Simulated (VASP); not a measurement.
**Shielding tensors and field gradients of Na2Te**

Aim: NMR shielding tensors and field gradients of Na2Te. The cell is of the fluorite type, one of the forms listed for this formula. The start is a cell from a database of measured crystal structures.

Method: LDA; plane waves and PAW (Te, Na_pv), in the first sound run; inputs show where later runs differ, in VASP 6.6.1.

The database entry behind the starting cell differs from later determinations by our own check (0.1 to 0.3 % short, probably kX units), so it need not match the best structure at ambient conditions.

## 1. Set-up

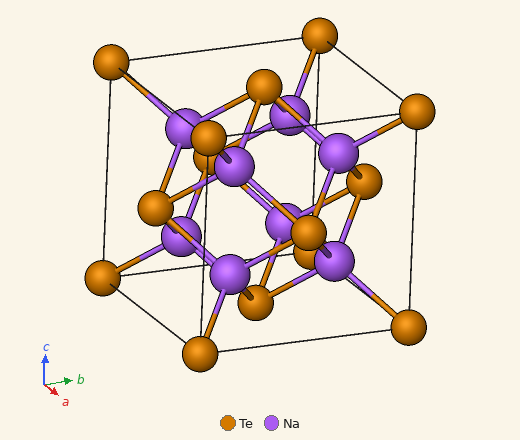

Start, viewed slightly off an axis; tellurium orange, sodium purple. This picture shows the conventional cell, with its axes. Some periodic images of atoms are drawn too.

As a file:

```cif
data_structure
_symmetry_space_group_name_H-M 'P 1'
_symmetry_Int_Tables_number 1
_cell_length_a 5.1718
_cell_length_b 5.1718
_cell_length_c 5.1718
_cell_angle_alpha 60.000
_cell_angle_beta 60.000
_cell_angle_gamma 60.000
_cell_volume 97.81
loop_
_atom_site_label
_atom_site_type_symbol
_atom_site_fract_x
_atom_site_fract_y
_atom_site_fract_z
_atom_site_occupancy
Te1 Te 0.00000 0.00000 0.00000 1
Na2 Na 0.75000 0.75000 0.75000 1
Na3 Na 0.25000 0.25000 0.25000 1
```

## 2. Ground state

A ground-state run shows first whether the cell has a gap, which the response steps need; its size sets how fine their mesh has to be.

The input, INCAR:

```
SYSTEM = Na2Te
PREC = Accurate
ENCUT = 400
EDIFF = 1E-07
NELM = 100
ISMEAR = 0
SIGMA = 0.01
LREAL = .FALSE.
ALGO = Normal
GGA = CA
NBANDS = 16
LORBIT = 11
LWAVE = .FALSE.
LCHARG = .FALSE.
KPAR = 2
```

The input, POSCAR:

```
Na2Te
1.0
    0.0000000000      3.6570000000      3.6570000000
    3.6570000000      0.0000000000      3.6570000000
    3.6570000000      3.6570000000      0.0000000000
Te Na
1 2
Direct
    0.0000000000      0.0000000000      0.0000000000
    0.7500000000      0.7500000000      0.7500000000
    0.2500000000      0.2500000000      0.2500000000
```

The input, KPOINTS:

```
Automatic mesh
0
Gamma
5 5 5
0 0 0
```

Potentials, in the order of the species: Te and Na_pv (PBE family, release 64).

Launch:

```sh
$ mpirun -np 2 vasp_std
```

The log of the run:

```text
[banner, memory and clock lines left out]
running    2 mpi-ranks, on    1 nodes
 distrk:  each k-point on    1 cores,    2 groups
 distr:  one band on    1 cores,    1 groups

 POSCAR found type information on POSCAR TeNa
 POSCAR found :  2 types and       3 ions
|                                                                             |
|               ----> ADVICE to this user running VASP <----                  |
|                                                                             |
|     You enforced a specific xc type in the INCAR file but a different       |
|     [... a line on the potential file left out ...]
|     I HOPE YOU KNOW WHAT YOU ARE DOING!                                     |
|                                                                             |

 LDA part: xc-table for (Slater(with rela. corr.)+CA(PZ))
 , standard interpolation
 POSCAR, INCAR and KPOINTS ok, starting setup
 FFT: planning ... GRIDC
 FFT: planning ... GRID_SOFT
 FFT: planning ... GRID
 WAVECAR not read
 entering main loop
       N       E                     dE             d eps       ncg     rms          rms(c)
DAV:   1     0.121874152470E+03    0.12187E+03   -0.85830E+03   336   0.979E+02
DAV:   2    -0.299711328301E+01   -0.12487E+03   -0.12281E+03   360   0.285E+02
DAV:   3    -0.977725208779E+01   -0.67801E+01   -0.67681E+01   384   0.750E+01
DAV:   4    -0.988703734344E+01   -0.10979E+00   -0.10977E+00   392   0.100E+01
DAV:   5    -0.989059959381E+01   -0.35623E-02   -0.35622E-02   416   0.159E+00    0.231E+00
DAV:   6    -0.955064033202E+01    0.33996E+00   -0.52139E-01   408   0.472E+00    0.139E+00
DAV:   7    -0.949336645398E+01    0.57274E-01   -0.22100E-01   368   0.235E+00    0.757E-01
DAV:   8    -0.949355007806E+01   -0.18362E-03   -0.10579E-02   336   0.103E+00    0.114E-01
DAV:   9    -0.949336416012E+01    0.18592E-03   -0.86087E-04   368   0.283E-01    0.623E-02
DAV:  10    -0.949348281584E+01   -0.11866E-03   -0.17144E-04   336   0.107E-01    0.334E-02
DAV:  11    -0.949348462160E+01   -0.18058E-05   -0.11004E-05   392   0.388E-02    0.127E-02
DAV:  12    -0.949348558514E+01   -0.96354E-06   -0.24020E-06   336   0.185E-02    0.465E-03
DAV:  13    -0.949348554208E+01    0.43061E-07   -0.14171E-07   312   0.237E-03
   1 F= -.94934855E+01 E0= -.94934855E+01  d E =-.198997E-42
```

The job ended after 6.4 s (2 MPI ranks of Intel Xeon Platinum 8375C at 2.90GHz (Ice Lake), shared host; peak memory 0.3 GiB).

The logs omit lines about the potential files and the build; timing stands in the text.

Parts of OUTCAR (step 2):

```text
ion  position               nearest neighbor table
   1  0.000  0.000  0.000-   2 3.17   2 3.17   2 3.17   2 3.17   3 3.17   3 3.17   3 3.17   3 3.17

  LATTYP: Found a face centered cubic cell.
 ALAT       =     7.3140000000

 Subroutine GETGRP returns: Found 48 space group operations
 (whereof 48 operations were pure point group operations)

The static configuration has the point symmetry O_h .

 Found     10 irreducible k-points:

   k-points           NKPTS =     10   k-points in BZ     NKDIM =     10   number of bands    NBANDS=     16

   dimension x,y,z NGX =    36 NGY =   36 NGZ =   36
   dimension x,y,z NGXF=    72 NGYF=   72 NGZF=   72

   ENCUT  =  400.0 eV  29.40 Ry    5.42 a.u.   8.43  8.43  8.43*2*pi/ulx,y,z

   NELECT =      20.0000    total number of electrons

 k-points in reciprocal lattice and weights: Automatic mesh
   0.00000000  0.00000000  0.00000000       0.008
   0.20000000  0.00000000  0.00000000       0.064
   0.40000000  0.00000000  0.00000000       0.064
   0.20000000  0.20000000  0.00000000       0.048
   0.40000000  0.20000000  0.00000000       0.192
  -0.40000000  0.20000000  0.00000000       0.192
  -0.20000000  0.20000000  0.00000000       0.096
   0.40000000  0.40000000  0.00000000       0.048
  -0.40000000  0.40000000  0.00000000       0.096
  -0.40000000  0.40000000  0.20000000       0.192

 average (electrostatic) potential at core
       1 -91.4300       2 -47.6812       3 -47.6812

 E-fermi :   0.5506

 k-point     1 :       0.0000    0.0000    0.0000
  band No.  band energies     occupation
    ...
      6     -22.4442      2.00000
      7      -8.7521      2.00000
      8       0.4561      2.00000
      9       0.4561      2.00000
     10       0.4561      2.00000
     11       2.3049      0.00000
     12       6.0439      0.00000
     13       6.0439      0.00000
     14       6.0439      0.00000
     15       7.9405      0.00000
    ...

 k-point     2 :       0.2000    0.0000    0.0000
  band No.  band energies     occupation
    ...
      6     -22.4460      2.00000
      7      -8.6775      2.00000
      8      -0.4236      2.00000
      9       0.3833      2.00000
     10       0.3833      2.00000
     11       3.2516      0.00000
     12       5.8105      0.00000
     13       6.2151      0.00000
     14       6.2151      0.00000
     15       7.3912      0.00000
    ...

 k-point     3 :       0.4000    0.0000    0.0000
  band No.  band energies     occupation
    ...
      6     -22.4511      2.00000
      7      -8.5497      2.00000
      8      -1.2624      2.00000
      9       0.2756      2.00000
     10       0.2756      2.00000
     11       3.7253      0.00000
     12       5.8794      0.00000
     13       5.8794      0.00000
     14       6.2278      0.00000
     15       8.3976      0.00000
    ...

  Total       -1.0074773     -1.0074773     -1.0074773      0.0000000      0.0000000     -0.0000000
  in kB      -16.5021668    -16.5021668    -16.5021668      0.0000000      0.0000000     -0.0000000
  external PRESSURE =     -16.5021668 kB  Pullay stress =       0.0000000 kB

  energy-cutoff  :      400.00
  volume of cell :       97.81
      direct lattice vectors                 reciprocal lattice vectors
     0.000000000  3.657000000  3.657000000    -0.136724091  0.136724091  0.136724091
     3.657000000  0.000000000  3.657000000     0.136724091 -0.136724091  0.136724091
     3.657000000  3.657000000  0.000000000     0.136724091  0.136724091 -0.136724091

 POSITION                                       TOTAL-FORCE (eV/Angst)
 -----------------------------------------------------------------------------------
      0.00000      0.00000      0.00000        -0.000000      0.000000     -0.000000
      5.48550      5.48550      5.48550        -0.000000     -0.000000      0.000000
      1.82850      1.82850      1.82850         0.000000      0.000000      0.000000
 -----------------------------------------------------------------------------------
    total drift:                                0.000000      0.000000      0.000000

  FREE ENERGIE OF THE ION-ELECTRON SYSTEM (eV)
  ---------------------------------------------------
  free  energy   TOTEN  =        -9.4934855421 eV

  energy  without entropy=       -9.4934855421  energy(sigma->0) =       -9.49348554

 total charge
# of ion       s       p       d       tot
------------------------------------------
    1        1.345   2.105   0.002   3.452
    2        0.064   5.981   0.000   6.045
    3        0.064   5.981   0.000   6.045
--------------------------------------------------
tot          1.473  14.067   0.002  15.542

[... 3 further parts left out ...]
```

The gap is read on the k-mesh alone, so it is an upper bound where the band edges lie off the mesh. The PAW data sets were made with PBE, though LDA sets exist; this is a small mismatch.

This step gave:

```
free energy (TOTEN)            : -9.493 eV
Fermi energy                   : 0.5506 eV
pressure                       : -1.650 GPa
gap on the k-mesh              : 1.849 eV
least direct gap on the k-mesh : 1.849 eV
```

The cell has a gap of 1.85 eV on this mesh. Spin-orbit coupling is left out, which can shift or reorder these edges.

[end of part 1 of 3]

[Lines on the potential files, build, host, timing and source positions are cut from VASP's logs without a mark.]

[Logs are printed without paths, hosts, clocks, repeated set-up lines and the standing remarks that a program may print on its own settings, such as how far it seeks lower states.]

[Hosts, paths, dates, database ids (printed as entryN), source tags and the programs' standing remarks are cut or masked in the printed files.]
